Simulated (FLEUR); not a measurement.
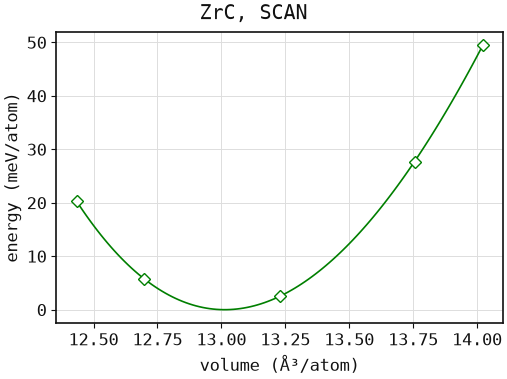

The plot gives the computed energy against volume for ZrC, space group Fm-3m (No. 225).

Structure:
```yaml
crystal:
  lattice:
    - [0.00000, 2.36500, 2.36500]
    - [2.36500, 0.00000, 2.36500]
    - [2.36500, 2.36500, 0.00000]
  atoms:
    - { symbol: Zr, position: [0.50000, 0.50000, 0.50000] }
    - { symbol: C, position: [0.00000, 0.00000, 0.00000] }
```

How it was computed, with FLEUR MaX-R8.1 (later development tree): all-electron LAPW DFT, no spin polarisation; energies at scaled volumes of the given cell, shape and fractions fixed, counted from the fit's minimum, third-order Birch-Murnaghan fit. Level: SCAN.

k mesh 10×10×10; occupations Fermi–Dirac; smearing width 0.05 eV; potentials all electron; program settings basis FLAPW, kmax 4.56 1/bohr.

Give the fitted equation-of-state parameters.

Answer. A third-order Birch–Murnaghan fit gives V0 = 13.01 Å³/atom, B0 = 232 GPa and B′ = 4.5.
